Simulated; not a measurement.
# Run report: AlCu, single-point calculation

- system: AlCu (2 atoms in the cell)
- method: DFT PBEsol, scalar-relativistic, plane waves, PAW, no spin polarisation

The structure derives from a Materials Project entry. It belongs to a series of runs on one base structure; here: atom 1 (Al) moved by (-0.150, -0.150) A along y and z. Figures and captions count atoms from 1; the log counts them from 0 in places.

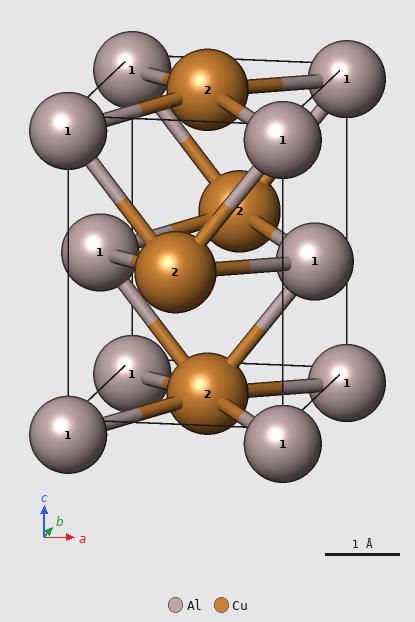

**Figure 1.** The structure (ball-and-stick view of the cell 2 times as large as that of the calculation, set on its symmetry axes, seen slightly off an axis; atoms are numbered from 1 in the order of the input). An atom can appear more than once, as a periodic image.

Input file:
```yaml
crystal:
  lattice:
    - [2.997509, 0.0, 0.0]
    - [0.0, 2.997509, 0.0]
    - [0.0, 0.0, 2.997509]
  atoms:
    - { symbol: Al, position: [0.0, -0.0500415512, -0.0500415512] }
    - { symbol: Cu, position: [0.5, 0.5, 0.5] }
basis:
  ecutwfc: 420
kpoints:
  mp_grid: { grid: [16, 16, 16] }
hamiltonian:
  xc: pbesol
scf:
  occupations: { method: gaussian, width: 0.15 }
output:
  forces: true
  stress: true
  eigenvalues: true
  write_density: true
  write_potential: true
  elf: true
  volumetric_format: npy
```

Machine: 1 thread of AMD EPYC (Zen 3), 32 GiB of memory available, shared host.

Command:
```bash
dft run input.yaml --threads 1 --pin off --max-ram 2560MiB --backend cpu --events-out ev --progress --plain --runs-dir out
```

Output:
```
Engine: dft, x86_64-unknown-linux-gnu
Pseudopotentials: kind: paw
Pseudopotential: Al, paw, valence charge 3, recommended cutoff 420 eV (normal), Al.paw
Pseudopotential: Cu, paw, valence charge 19, recommended cutoff 420 eV (normal), Cu.paw
Functional definition: PBEsol
  exchange = pbesol_x
  correlation = pbesol_c
Crystal: 2 atoms, lattice volume = 26.933 Å³
Basis set: ecut = 420 eV, 515 PW (Γ), exchange–correlation on 48×48×48 points (8 copies of the dense FFT grid, shifted against one another)
Bands: 15, of which v1, the nominal top of the filled ones, is band 11 counted from 1 (10 counted from 0)
Symmetry: 4 space group operations
Space group: Amm2 (ITA 38), of the structure as read, at distance tolerance 3.0e-5 Å
k-points: 657 of 4096 (time reversal used)
Non-local potential: Al, projectors of the file, l = 0: 2, l = 1: 2, l = 2: 1
Non-local potential: Cu, projectors of the file, l = 0: 3, l = 1: 2, l = 2: 3, l = 3: 1
PAW form: soft (Blöchl's): semilocal exchange-correlation on the pseudo side does not see the compensation charge
PAW frozen core: Al, regenerated for the run's functional, and the local potential with it (the file was generated under x = pbe(κ = 0.804, μ = 0.2195149727645171), c = pbe(β = 0.06672455060314922))
PAW frozen core: Cu, regenerated for the run's functional, and the local potential with it (the file was generated under x = pbe(κ = 0.804, μ = 0.2195149727645171), c = pbe(β = 0.06672455060314922))
PAW one-centre angular grid: Al, 110 points (default); XC on 64 Gauss nodes
PAW one-centre angular grid: Cu, 590 points (default); XC on 64 Gauss nodes
Initial density: superposition of atomic densities (neutral atoms: chi_scale 0, normalization atom), corrected by the library's trained network
Initial wavefunctions: pseudopotential atomic-orbital guess
Functional: x = pbesol(κ = 0.804, μ = 0.12345679012345678), c = pbesol(β = 0.046)
SCF iter   1: F=—  HF=-7113.544467 eV  |F-HF|=—  |Δ(HF+E_count)|=         —  Δρ=1.58e-2  dr2=3.38e-2  ethr=1.77e-3  ⟨swp⟩=4.1  Hψ=43935  notcnv=0
preconditioner: auto → none  [metal: Δε(μ)=0.009 eV  Ē_g=9.663 eV  σ=0.150 eV  W_gap=0.03  n_scr=6 (ndim 8)  ℏωp=26.8 eV  f_vac=0.000  D(μ)=0.60/eV (n_scr^D=0)  sad-step TF]
SCF iter   2: F=—  HF=-7113.537904 eV  |F-HF|=—  |Δ(HF+E_count)|=   6.56e-3  Δρ=2.63e-3  dr2=1.05e-3  ethr=1.53e-4  ⟨swp⟩=2.7  Hψ=19877  notcnv=0  defer=1
SCF iter   3: F=—  HF=-7113.537516 eV  |F-HF|=—  |Δ(HF+E_count)|=   3.88e-4  Δρ=1.27e-3  dr2=2.28e-4  ethr=4.77e-6  ⟨swp⟩=1.1  Hψ=9886  notcnv=0  defer=1
SCF iter   4: F=—  HF=-7113.537433 eV  |F-HF|=—  |Δ(HF+E_count)|=   8.28e-5  Δρ=4.16e-5  dr2=1.97e-7  ethr=1.04e-6  ⟨swp⟩=2.0  Hψ=14108  notcnv=0  defer=1
SCF iter   5: F=—  HF=-7113.537418 eV  |F-HF|=—  |Δ(HF+E_count)|=   1.53e-5  Δρ=1.30e-5  dr2=3.30e-8  ethr=8.96e-10  ⟨swp⟩=2.0  Hψ=16157  notcnv=0  defer=1
SCF iter   6: F=-7113.537418 eV  HF=-7113.537418 eV  |F-HF|=1.48e-9  |Δ(HF+E_count)|=   2.93e-9  Δρ=2.13e-6  dr2=2.02e-9  ethr=1.50e-10  ⟨swp⟩=5.1  Hψ=54693  notcnv=0
the search or the solves at the SCF's close seem to have found levels that the self-consistency loop had missed (the run counts 1). By its estimate they hold under 1e-12 electrons; where the run keeps them, the occupations were computed again with them
SCF 1 converged in 6 iterations: F = -7113.537418 eV  dr2 = 2.02e-9
  greatest PAW one-centre occupation: 1.000 electrons in one spin orbital (limit 2), on the Cu atom at site 1 (counted from 0), in its partial waves of l = 0
```

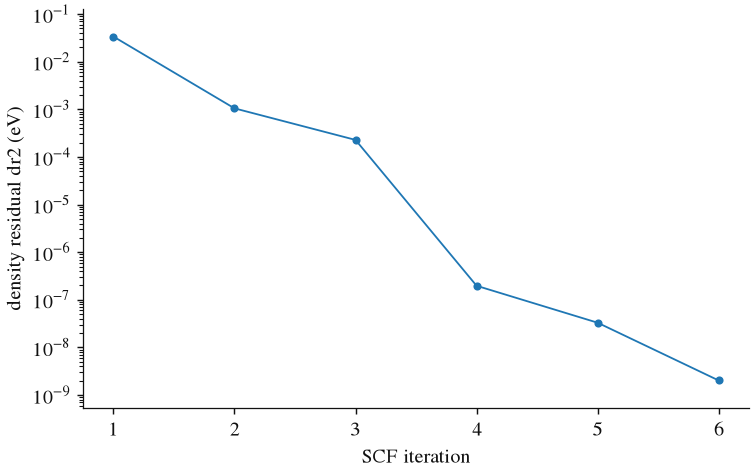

**Figure 2.** Convergence of the self-consistent field: density residual dr2 against the SCF iteration. The residual falls at every step.

```
SCF converged after 6 iterations
Free energy (F): -7113.537418 eV
Harris-Foulkes:  -7113.537418 eV  (|F-HF|=1.48e-9)
Internal energy: -7113.530667 eV  (E = F + TS)
E sigma→0 (E₀):  -7113.534042 eV
Entropy (-TS):   -0.006751 eV (-3.376 meV/atom)
Fermi energy:    12.933446 eV
--- Per-component energies (eV) ---
  E_band       = -433.842006
  E_kinetic    = 324.247188
  E_local      = -5218.944212  (includes V_loc(G=0)·N_el)
  E_nonlocal   = 399.083944
  E_hartree    = 2328.631340
  E_xc         = -129.341324
  E_vxc        = -145.779306  (∫ρ·V_xc dr)
  E_paw        = -2079.177374  (= ΣΔE_a)
  E_vpaw       = -449.712198  (= ΣTr[D̂ρ^β])
  E_aug_tail   = 0.000289  (compensation charges beyond the density's cutoff)
  E_ewald      = -2738.255861
  E_core_change = 0.225341  (= ΣΔE_core)
  E_smearing   = -0.006751  (= −TS)
  E_closure    = 0.000000  (closes the sum)
  Σ components = -7113.537418   (vs F -7113.537418, Δ=0.00e0)
--- Forces (eV/Å), atoms counted from 1 ---
  atom   1  Al     0.00000000     0.60317967     0.60317967
  atom   2  Cu     0.00000000    -0.60323003    -0.60323003
  max |Σ_I F_I| component: 5.04e-5 eV/Å
--- Stress (GPa, compression-positive) ---
       -2.222485      -0.000000       0.000000
       -0.000000      -3.061708       2.481062
       -0.000000       2.481062      -3.061708
  P = ⅓ Tr σ = -2.7820 GPa (-27.820 kbar)
--- Band table (eV; the first three rows and the last of 657) ---
  k-point 0: bands = ["-100.7487", "-58.2674", "-58.2657", "-58.2502", "1.4499", "8.0263", "8.0414", "9.0350", "9.0749", "9.0825", "16.7543", "16.7753", "16.8147", "19.2656", "19.2786"]
  k-point 1: bands = ["-100.7487", "-58.2674", "-58.2658", "-58.2503", "1.5159", "8.0336", "8.0472", "9.0241", "9.0567", "9.0767", "15.9643", "16.8339", "16.8903", "19.2985", "19.9542"]
  k-point 2: bands = ["-100.7487", "-58.2673", "-58.2663", "-58.2507", "1.7131", "8.0416", "8.0698", "8.9805", "9.0058", "9.0736", "14.5502", "17.0691", "17.1237", "19.3677", "20.8747"]
  k-point 656: bands = ["-100.7476", "-58.2741", "-58.2724", "-58.2568", "7.4781", "7.5120", "7.5210", "9.4664", "9.4755", "13.4657", "13.5046", "13.6680", "14.6325", "15.1685", "15.3543"]
```

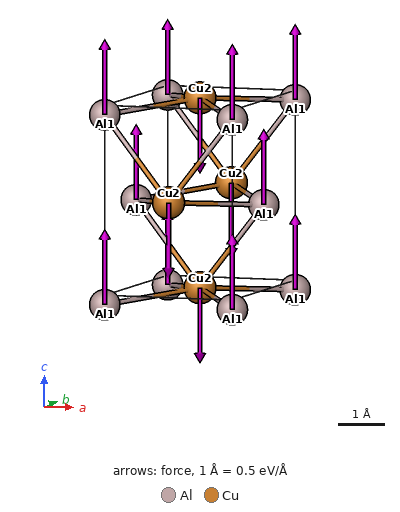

**Figure 3.** Forces on the atoms as pink arrows (ball-and-stick view of the cell 2 times as large as that of the calculation, set on its symmetry axes, seen slightly off an axis; atoms are numbered from 1 in the order of the input). The largest act on Cu2 (0.85 eV/Å); Al1 (0.85 eV/Å). The geometry is not a stationary point of this energy.

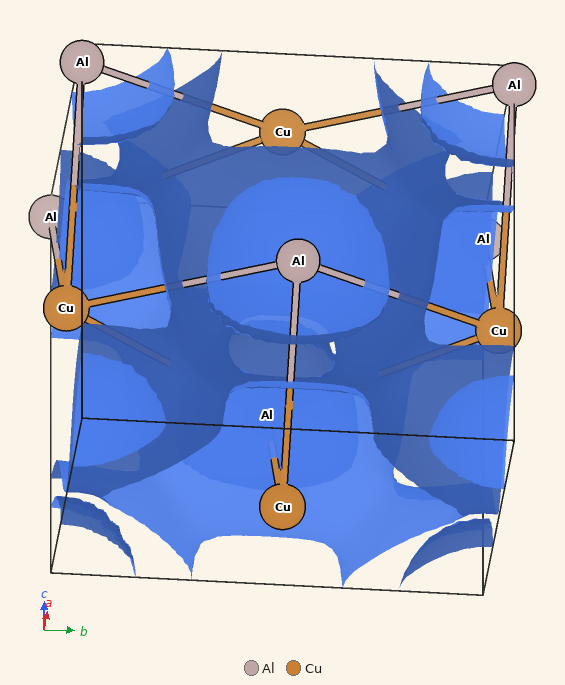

**Figure 4.** Isosurface of the ELF at 0.45 (blue), seen at an oblique angle. Only the valence region is drawn (cores and ρ < 0.01 e/Å³ removed). Sticks mark near contacts. The outline is the cell set on symmetry axes. Al–Cu (2.60 Å): the ELF is about 0.45 at the midpoint, which marks nearly free electrons, as in a simple metal. In a PAW calculation such maps are meaningful between the atoms, not at the nuclei.

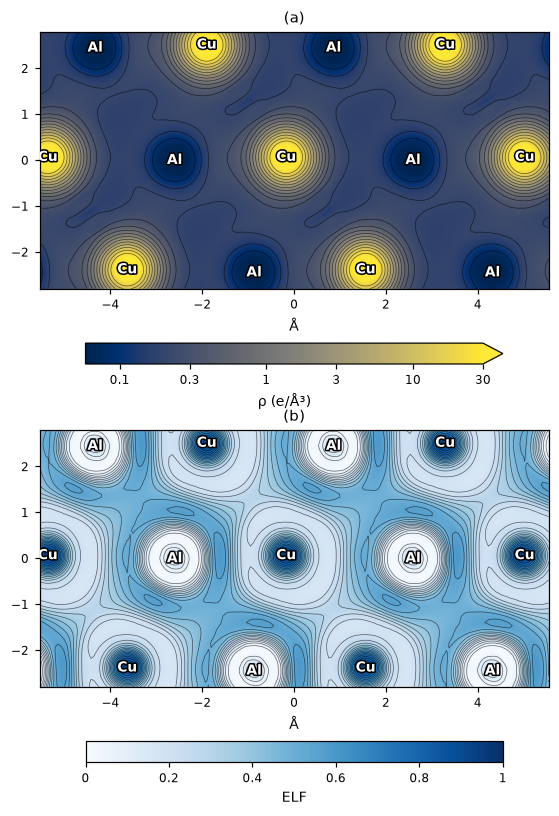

**Figure 5.** (a) valence electron density; (b) ELF on the (111) plane of the conventional cell. The section cuts through Al and Cu sites. Al–Cu (2.43 Å): ρ is about 0.33 e/Å³ halfway; the ELF is about 0.45 at the midpoint, as expected for nearly free electrons, as in a simple metal. Al–Cu (2.60 Å): ρ at the midpoint is about 0.25 e/Å³; the ELF is about 0.45 at the midpoint, which marks metallic bonding. Away from the nuclei the density in this plane falls to 0.15 e/Å³ at its lowest. The strong features right at Cu lie inside the PAW spheres (semicore, d or f shells) and say nothing about bonding.

Key numbers:

```json
{"quantity": "outcome", "value": "converged"}
{"quantity": "space group (tolerance 0.01 Å)", "value": "Amm2 (38)"}
{"quantity": "electrons treated", "value": "22"}
{"quantity": "free energy", "value": "−7113.5374 eV"}
{"quantity": "Fermi energy", "value": "12.933 eV"}
{"quantity": "gap on the k-point mesh", "value": "none (metallic)"}
{"quantity": "pressure", "value": "−2.78 GPa"}
{"quantity": "largest force (length of the vector)", "value": "0.853 eV/Å"}
{"quantity": "wall time", "value": "39 s"}
{"quantity": "peak memory", "value": "0.62 GiB"}
```
